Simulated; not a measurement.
**ZnAg (Pm-3m): bands and what follows from them**

Aim: the bands of ZnAg (Pm-3m) near the Fermi level, with what follows from them: the Fermi surface and transport coefficients.

Program: an electronic-structure code. Level of theory: DFT PBEsol, scalar-relativistic, plane waves, PAW. These are calculated values, not measurements.

5 further runs of the same task are left out: 5 set aside as unsound or not needed. Runs told in other sessions of the task aren't counted.

### Step 1. The starting structure

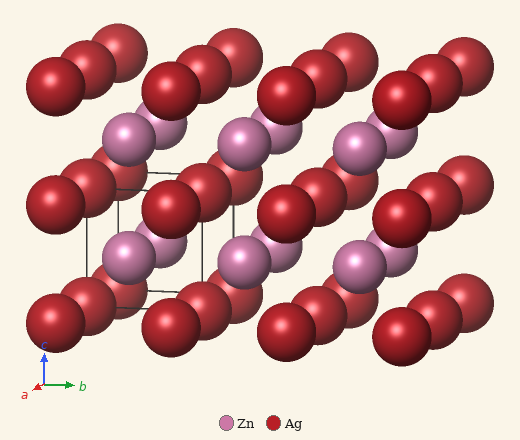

Start, viewed slightly off an axis; zinc pink, silver red. 2×3×2 cells are drawn. Atoms on the faces are drawn again on the opposite ones.

Coordinates:

```cif
data_structure
_symmetry_space_group_name_H-M 'P 1'
_symmetry_Int_Tables_number 1
_cell_length_a 3.1560
_cell_length_b 3.1560
_cell_length_c 3.1560
_cell_angle_alpha 90.000
_cell_angle_beta 90.000
_cell_angle_gamma 90.000
_cell_volume 31.43
loop_
_atom_site_label
_atom_site_type_symbol
_atom_site_fract_x
_atom_site_fract_y
_atom_site_fract_z
_atom_site_occupancy
Zn1 Zn 0.50000 0.50000 0.50000 1
Ag1 Ag 0.00000 0.00000 0.00000 1
```

The cell is the deposited one, not relaxed. At PBEsol, an earlier run found -3.89 GPa for this cell of 15.717 Å³/atom (10×10×10 mesh), no gap. The cell is stretched at this level.

### Step 2. Bands on a fine mesh, Fermi surface

Input file input.yaml:

```yaml
crystal:
  lattice:
    - [3.1559993168, 0.0, 0.0]
    - [0.0, 3.1559993168, 0.0]
    - [0.0, 0.0, 3.1559993168]
  atoms:
    - { symbol: Zn, position: [0.5, 0.5, 0.5] }
    - { symbol: Ag, position: [0.0, 0.0, 0.0] }
basis:
  ecutwfc: 420
  ecutrho_ratio: 4
kpoints:
  mp_grid: { grid: [10, 10, 10] }
hamiltonian:
  xc: pbesol
scf:
  occupations: { method: gaussian, width: 0.05 }
output:
  forces: true
  stress: true
  eigenvalues: true
  eigenstates:
    nscf_kmesh: { grid: [20, 20, 20] }
    de_dk: true
    e_range: [-2.5, 2.5]
  write_density: true
  write_potential: true
  elf: true
  volumetric_format: npy
```

The run is started by

```sh
dft run input.yaml --threads 4 --pin off --max-ram 9216MiB --backend cpu --events-out ev --progress --plain --runs-dir out
```

Standard output:

```text
Warning: RAYON_NUM_THREADS=4 ignored (pool sized by the plan → 4); use --threads N
Engine: dft, aarch64-unknown-linux-gnu
Pseudopotentials: kind: paw
Pseudopotential: Zn, paw, valence charge 12, recommended cutoff 420 eV (normal), Zn.paw
Pseudopotential: Ag, paw, valence charge 19, recommended cutoff 420 eV (normal), Ag.paw
Functional definition: PBEsol
  exchange = pbesol_x
  correlation = pbesol_c
Crystal: 2 atoms, lattice volume = 31.435 Å³
Basis set: ecut = 420 eV, 619 PW (Γ), exchange–correlation on 48×48×48 points (8 copies of the dense FFT grid, shifted against one another)
Bands: 20, of which v1, the nominal top of the filled ones, is band 16 counted from 1 (15 counted from 0)
Symmetry: 48 space group operations
Space group: Pm-3m (ITA 221), of the structure as read, at distance tolerance 3.2e-5 Å
k-points: 56 of 1000
Non-local potential: Zn, projectors of the file, l = 0: 2, l = 1: 2, l = 2: 3, l = 3: 1
Non-local potential: Ag, projectors of the file, l = 0: 3, l = 1: 2, l = 2: 2, l = 3: 1
PAW form: soft (Blöchl's): semilocal exchange-correlation on the pseudo side does not see the compensation charge
PAW frozen core: Zn, regenerated for the run's functional, and the local potential with it (the file was generated under x = pbe(κ = 0.804, μ = 0.2195149727645171), c = pbe(β = 0.06672455060314922))
PAW frozen core: Ag, regenerated for the run's functional, and the local potential with it (the file was generated under x = pbe(κ = 0.804, μ = 0.2195149727645171), c = pbe(β = 0.06672455060314922))
PAW one-centre angular grid: Zn, 590 points (default); XC on 64 Gauss nodes
PAW one-centre angular grid: Ag, 590 points (default); XC on 64 Gauss nodes
Initial density: superposition of atomic densities (neutral atoms: chi_scale 0, normalization atom), corrected by the library's trained network
Initial wavefunctions: pseudopotential atomic-orbital guess
Functional: x = pbesol(κ = 0.804, μ = 0.12345679012345678), c = pbesol(β = 0.046)
SCF iter   1: F=—  HF=-10803.267893 eV  |F-HF|=—  |Δ(HF+E_count)|=         —  Δρ=8.07e-3  dr2=1.72e-2  ethr=1.77e-3  ⟨swp⟩=5.6  Hψ=4730  notcnv=0
preconditioner: auto → none  [insulator: Δε(μ)=0.125 eV  Ē_g=12.678 eV  σ=0.050 eV  W_gap=0.82  n_scr=6 (ndim 8)  ℏωp=31.8 eV  f_vac=0.000  D(μ)=0.82/eV (n_scr^D=6)  ε∞_Penn≈7.3]
SCF iter   2: F=—  HF=-10803.265488 eV  |F-HF|=—  |Δ(HF+E_count)|=   2.40e-3  Δρ=4.74e-3  dr2=6.23e-3  ethr=5.53e-5  ⟨swp⟩=2.2  Hψ=2554  notcnv=0  defer=29
SCF iter   3: F=—  HF=-10803.263692 eV  |F-HF|=—  |Δ(HF+E_count)|=   1.80e-3  Δρ=9.00e-4  dr2=6.64e-5  ethr=2.01e-5  ⟨swp⟩=2.6  Hψ=1830  notcnv=0  defer=29
SCF iter   4: F=—  HF=-10803.263698 eV  |F-HF|=—  |Δ(HF+E_count)|=   6.08e-6  Δρ=5.87e-4  dr2=4.53e-5  ethr=2.14e-7  ⟨swp⟩=2.0  Hψ=1712  notcnv=0  defer=29
SCF iter   5: F=—  HF=-10803.263688 eV  |F-HF|=—  |Δ(HF+E_count)|=   9.58e-6  Δρ=2.91e-5  dr2=1.52e-7  ethr=1.46e-7  ⟨swp⟩=2.2  Hψ=1574  notcnv=0  defer=29
SCF iter   6: F=—  HF=-10803.263687 eV  |F-HF|=—  |Δ(HF+E_count)|=   1.61e-6  Δρ=1.08e-5  dr2=1.74e-8  ethr=4.90e-10  ⟨swp⟩=2.1  Hψ=1651  notcnv=0  defer=29
SCF iter   7: F=—  HF=-10803.263687 eV  |F-HF|=—  |Δ(HF+E_count)|=  5.09e-10  Δρ=1.24e-6  dr2=2.54e-10  ethr=5.62e-11  ⟨swp⟩=2.4  Hψ=1927  notcnv=0  defer=29
SCF iter   8: F=—  HF=-10803.263687 eV  |F-HF|=—  |Δ(HF+E_count)|=  5.28e-11  Δρ=2.22e-7  dr2=1.53e-11  ethr=1.00e-12  ⟨swp⟩=3.0  Hψ=2010  notcnv=0  defer=29
SCF iter   9: F=-10803.263687 eV  HF=-10803.263687 eV  |F-HF|=3.64e-12  |Δ(HF+E_count)|=  5.46e-12  Δρ=1.59e-8  dr2=8.86e-14  ethr=1.00e-12  ⟨swp⟩=6.4  Hψ=4775  notcnv=0
SCF 1 converged in 9 iterations: F = -10803.263687 eV  dr2 = 8.86e-14
NSCF: frozen V_eff on 286 k-points
SCF converged after 9 iterations
Free energy (F): -10803.263687 eV
Harris-Foulkes:  -10803.263687 eV  (|F-HF|=3.64e-12)
Internal energy: -10803.262649 eV  (E = F + TS)
E sigma→0 (E₀):  -10803.263168 eV
Entropy (-TS):   -0.001038 eV (-0.519 meV/atom)
Fermi energy:    14.899653 eV
--- Per-component energies (eV) ---
  E_band       = -196.609726
  E_kinetic    = 657.905156
  E_local      = -3764.168966  (includes V_loc(G=0)·N_el)
  E_nonlocal   = 695.007124
  E_hartree    = 1652.905281
  E_xc         = -319.918927
  E_vxc        = -287.610636  (∫ρ·V_xc dr)
  E_paw        = -5623.129499  (= ΣΔE_a)
  E_vpaw       = -803.552872  (= ΣTr[D̂ρ^β])
  E_aug_tail   = -0.000081  (compensation charges beyond the density's cutoff)
  E_ewald      = -4102.982829
  E_core_change = 1.120094  (= ΣΔE_core)
  E_smearing   = -0.001038  (= −TS)
  E_closure    = -0.000000  (closes the sum)
  Σ components = -10803.263687   (vs F -10803.263687, Δ=0.00e0)
--- Forces (eV/Å), atoms counted from 1 ---
  atom   1  Zn     0.00000000    -0.00000000    -0.00000000
  atom   2  Ag    -0.00000000     0.00000000    -0.00000000
  max |Σ_I F_I| component: 2.05e-29 eV/Å
--- Stress (GPa, compression-positive) ---
       -3.891089       0.000000       0.000000
        0.000000      -3.891089       0.000000
        0.000000       0.000000      -3.891089
  P = ⅓ Tr σ = -3.8911 GPa (-38.911 kbar)
--- Band table (eV; the first three rows and the last of 56) ---
  k-point 0: bands = ["-77.6857", "-41.1627", "-41.1627", "-41.1627", "5.3664", "6.9828", "6.9828", "7.5791", "7.5791", "7.5791", "9.4299", "9.4299", "10.5745", "10.5745", "10.5745", "20.1521", "20.1521", "20.1521", "25.1232", "25.8946"]
  k-point 1: bands = ["-77.6855", "-41.1656", "-41.1625", "-41.1625", "5.5314", "7.0139", "7.0271", "7.5762", "7.5762", "7.5918", "9.4072", "9.4679", "10.4878", "10.4878", "10.5619", "18.9102", "20.4300", "20.4300", "25.4182", "25.8815"]
  k-point 2: bands = ["-77.6851", "-41.1731", "-41.1620", "-41.1620", "6.0102", "7.0987", "7.1471", "7.5696", "7.5696", "7.6257", "9.3443", "9.5698", "10.2713", "10.2713", "10.5284", "16.7353", "21.2197", "21.2197", "25.5900", "25.8440"]
  k-point 55: bands = ["-77.6812", "-41.1875", "-41.1875", "-41.1875", "7.3070", "7.3070", "7.3070", "7.8874", "7.8874", "8.6684", "8.6684", "8.6684", "10.9688", "10.9688", "16.5132", "18.9294", "18.9294", "18.9294", "19.5768", "19.5768"]
--- Fermi surface from the table of eigenstates, both spin states counted (twice the sheets' area in a run without spin) ---
  How far the three rows differ hints at the mesh's error and does not bound it.
  reading                E - E_F (eV)   area (Å⁻²)  resistivity times mean free path along x, y, z (Ω·m²), under one mean free path over the surface
  by tetrahedra               -0.0456       37.397  8.1749e-16  8.1749e-16  8.1749e-16
  by the states' slopes  not read: the table lacks a row of a band that the level cuts (widen output.eigenstates.e_range, raise output.eigenstates.top_band)
  on every second point       -0.0648       36.801  8.3072e-16  8.3072e-16  8.3072e-16
```

Run time: 3.9 s. Hardware: 4 threads of Arm Neoverse N1, shared host; peak memory 0.4 GiB.

In short: volume 15.717 Å³/atom, pressure -3.89 GPa, metallic.

Bands that cross the Fermi level on the 20×20×20 mesh (edges cut at 2.5 eV from it):

```
spin  band  lowest (eV)  highest (eV)
both    15        -2.49          1.61
both    16        -2.49          2.47
```

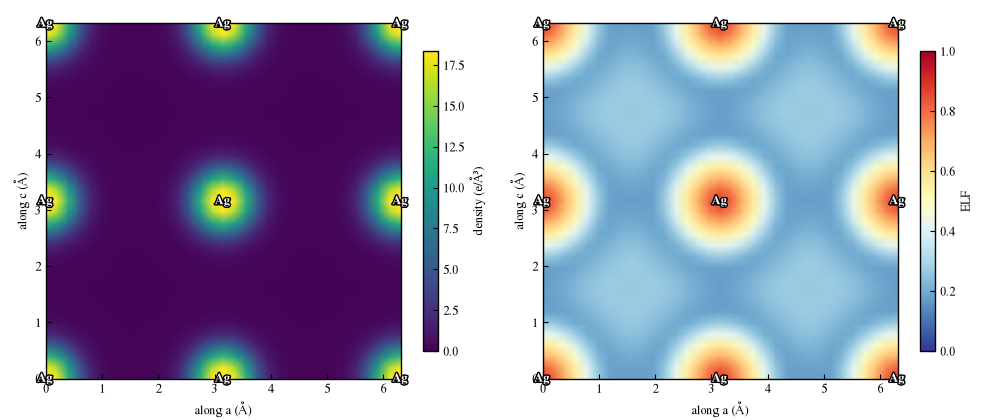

Density (left) and ELF (right) in a lattice plane of the grid's cell (edges 3.16 and 3.16 Å, at 0.000 of the third edge), which holds Ag. Only atoms in the plane are labelled; the density scale stops at 18.36 e/Å³. Both are smooth fields of the valence electrons: close to the nuclei they are not physical.

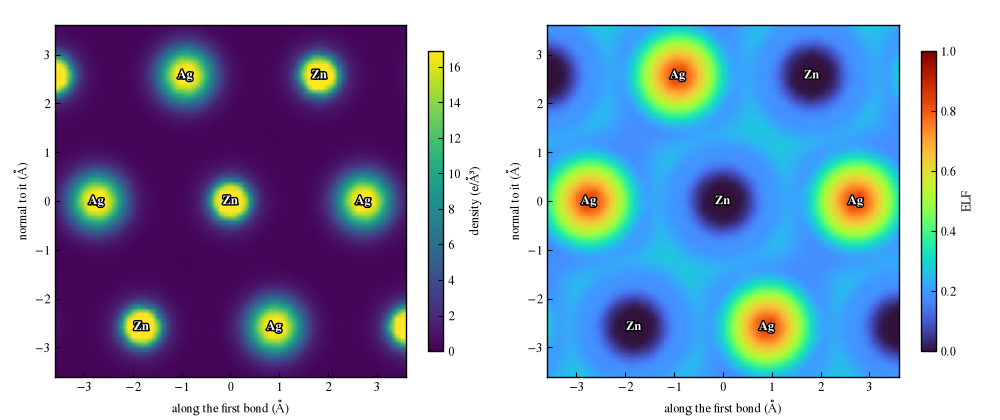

Density and ELF in the plane through atom 1 (Zn) and two of its nearest Ag neighbours; the density scale stops at 16.90 e/Å³.

### Step 3. States of the whole zone by energy, transport at constant relaxation time

Edit input.yaml of step 2 so:

```diff
@@ -21,9 +21,2 @@
   eigenvalues: true
-  eigenstates:
-    nscf_kmesh: { grid: [20, 20, 20] }
-    de_dk: true
-    e_range: [-2.5, 2.5]
-  write_density: true
-  write_potential: true
-  elf: true
-  volumetric_format: npy
+  states_by_energy: { minimum_broadening: 0.025 }
```

The run is started by

```sh
dft run input.yaml --threads 4 --pin off --max-ram 9216MiB --backend cpu --events-out ev --progress --plain --runs-dir out
```

Standard output, shortened:

```text
Warning: RAYON_NUM_THREADS=4 ignored (pool sized by the plan → 4); use --threads N
[...]
Pseudopotentials: kind: paw
Pseudopotential: Zn, paw, valence charge 12, recommended cutoff 420 eV (normal), Zn.paw
Pseudopotential: Ag, paw, valence charge 19, recommended cutoff 420 eV (normal), Ag.paw
Functional definition: PBEsol
[...]
Crystal: 2 atoms, lattice volume = 31.435 Å³
Basis set: ecut = 420 eV, 619 PW (Γ), exchange–correlation on 48×48×48 points (8 copies of the dense FFT grid, shifted against one another)
Bands: 20, of which v1, the nominal top of the filled ones, is band 16 counted from 1 (15 counted from 0)
Symmetry: 48 space group operations
Space group: Pm-3m (ITA 221), of the structure as read, at distance tolerance 3.2e-5 Å
k-points: 56 of 1000
[...]
SCF iter   1: F=—  HF=-10803.267893 eV  |F-HF|=—  |Δ(HF+E_count)|=         —  Δρ=8.07e-3  dr2=1.72e-2  ethr=1.77e-3  ⟨swp⟩=5.6  Hψ=4730  notcnv=0
[...]
SCF iter   6: F=-10803.263687 eV  HF=-10803.263687 eV  |F-HF|=3.08e-9  |Δ(HF+E_count)|=   5.31e-8  Δρ=1.08e-5  dr2=1.75e-8  ethr=3.23e-10  ⟨swp⟩=6.0  Hψ=4860  notcnv=0
[...]
NSCF: frozen V_eff on 8 k-points
SCF converged after 6 iterations
Free energy (F): -10803.263687 eV
[...]
E sigma→0 (E₀):  -10803.263168 eV
Entropy (-TS):   -0.001038 eV (-0.519 meV/atom)
Fermi energy:    14.899643 eV
[...]
--- Forces (eV/Å), atoms counted from 1 ---
  atom   1  Zn     0.00000000    -0.00000000    -0.00000000
  atom   2  Ag    -0.00000000    -0.00000000     0.00000000
[...]
--- Stress (GPa, compression-positive) ---
       -3.891102      -0.000000       0.000000
        0.000000      -3.891102       0.000000
        0.000000       0.000000      -3.891102
  P = ⅓ Tr σ = -3.8911 GPa (-38.911 kbar)
--- Band table (eV; the first three rows and the last of 56) ---
  k-point 0: bands = ["-77.6856", "-41.1627", "-41.1627", "-41.1627", "5.3664", "6.9827", "6.9827", "7.5790", "7.5790", "7.5790", "9.4299", "9.4299", "10.5745", "10.5745", "10.5745", "20.1521", "20.1521", "20.1521", "25.1232", "25.8945"]
[...]
```

Wall time 22 s (4 threads of Arm Neoverse N1, shared host); peak memory 0.71 GiB.

In short: volume 15.717 Å³/atom, pressure -3.89 GPa, metallic.

A script then sums the file of states by energy over Fermi windows, for rigid-band transport at a constant relaxation time τ. Negative carriers are holes, and the chemical potential counts from the run's Fermi level:

| T (K) | electrons added (10¹⁹ cm⁻³) | chemical potential (eV) | σ/τ xx (10²⁰/Ω m s) | Seebeck xx (μV/K) | Lorenz xx (10⁻⁸ V²/K²) |
| --- | --- | --- | --- | --- | --- |
| 300 | 0 | -0.039 | 18.1 | 1 | 2.44 |
| 300 | 1 | -0.038 | 18.1 | 1 | 2.44 |
| 300 | -1 | -0.039 | 18.1 | 1 | 2.44 |
| 300 | 10 | -0.032 | 18.1 | 1 | 2.44 |
| 300 | -10 | -0.045 | 18.1 | 1 | 2.44 |
| 300 | 100 | 0.025 | 18 | 1 | 2.44 |
| 300 | -100 | -0.101 | 18.1 | 0 | 2.44 |
| 600 | 0 | -0.038 | 18.1 | 1 | 2.44 |
| 600 | 1 | -0.037 | 18.1 | 1 | 2.44 |
| 600 | -1 | -0.038 | 18.1 | 1 | 2.44 |
| 600 | 10 | -0.031 | 18.1 | 1 | 2.44 |
| 600 | -10 | -0.044 | 18.1 | 1 | 2.44 |
| 600 | 100 | 0.026 | 18 | 1 | 2.44 |
| 600 | -100 | -0.101 | 18.1 | 1 | 2.44 |
| 900 | 0 | -0.037 | 18 | 2 | 2.43 |
| 900 | 1 | -0.036 | 18 | 2 | 2.43 |
| 900 | -1 | -0.037 | 18 | 2 | 2.43 |
| 900 | 10 | -0.030 | 18 | 2 | 2.43 |
| 900 | -10 | -0.043 | 18.1 | 2 | 2.43 |
| 900 | 100 | 0.027 | 18 | 2 | 2.43 |
| 900 | -100 | -0.100 | 18.1 | 1 | 2.43 |

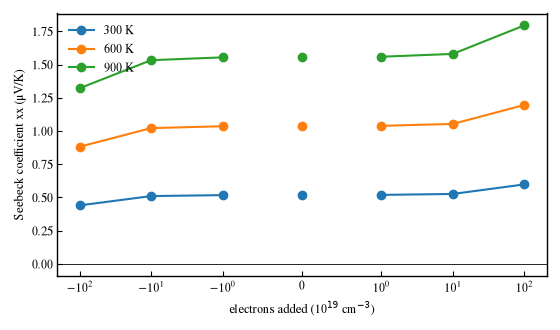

Seebeck coefficient against doping.

### Step 4. What came out

```
                               quantity                                                value
       Fermi-surface area, spins summed                                            37.40 Å⁻²
resistivity × mean free path, xx and zz                              0.82, 0.82 × 10⁻¹⁵ Ω m²
                  largest S²σ/τ along x  at 900 K with 100 × 10¹⁹ cm⁻³ electrons, S = 2 μV/K
```

What this shows: On the fine mesh the Fermi surface has sheets from 2 bands. Among the cases computed, S²σ/τ along x is largest at 900 K for electron doping of 100 × 10¹⁹ cm⁻³. That is the edge of the range tried, not a located peak.
